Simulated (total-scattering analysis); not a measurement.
# Heat capacity and thermal expansion of spinel ZnAl₂O₄

448 atoms of spinel ZnAl₂O₄ were heated step by step at zero pressure. The method: classical molecular dynamics, Morse and Coulomb pair potential with partial charges (Pedone, Malavasi, Menziani, Cormack and Segre, J. Phys. Chem. B 110, 11780 (2006)). Each point is an average over 5.2 ps; the energy holds the mean potential energy and 3/2 kT of motion. The run at 2920 K is left out, neither a sound crystal nor a full liquid.

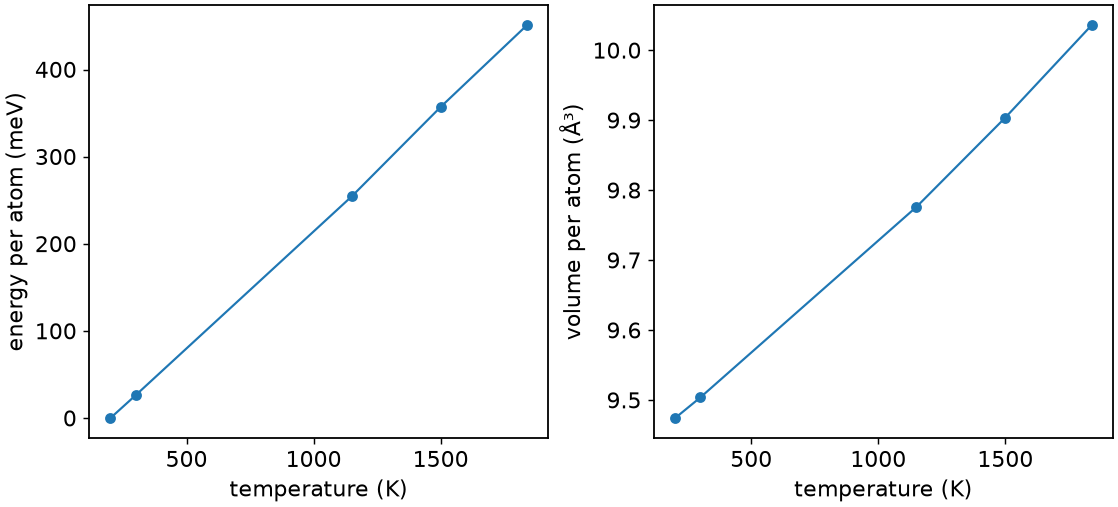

In the crystal the energy rises in a nearly straight line. Up to 1150 K its slope is 3.11 k per atom (k is Boltzmann's constant). Classical mechanics gives 3 k for atoms on harmonic springs, half in motion and half in the springs: the rule of Dulong and Petit. Quantum effects, which this run leaves out, would lower it at low temperature. The volume per atom grows with it. A straight line up to 1150 K means a linear expansion coefficient of 11 × 10⁻⁶ per K (a third of the relative slope of the volume). That is this potential's value, not a measured one. None of the runs shown melted in its few picoseconds. A small perfect crystal without a surface can be heated well beyond its melting point before it melts.

| T (K) | state | energy from the first point (meV/atom) | volume (Å³/atom) |
| --- | --- | --- | --- |
| 200 | crystal | 0.0 | 9.474 |
| 300 | crystal | 26.4 | 9.504 |
| 1150 | crystal | 254.5 | 9.776 |
| 1500 | crystal | 357.1 | 9.904 |
| 1840 | crystal | 451.1 | 10.036 |

Values given without a source come from calculations.

The run (LAMMPS, dynamics of 58098 steps in all, Al2ZnO4, 448 atoms) took 2.2 min on 1 thread of Intel Xeon Platinum 8488C (Sapphire Rapids), shared host.
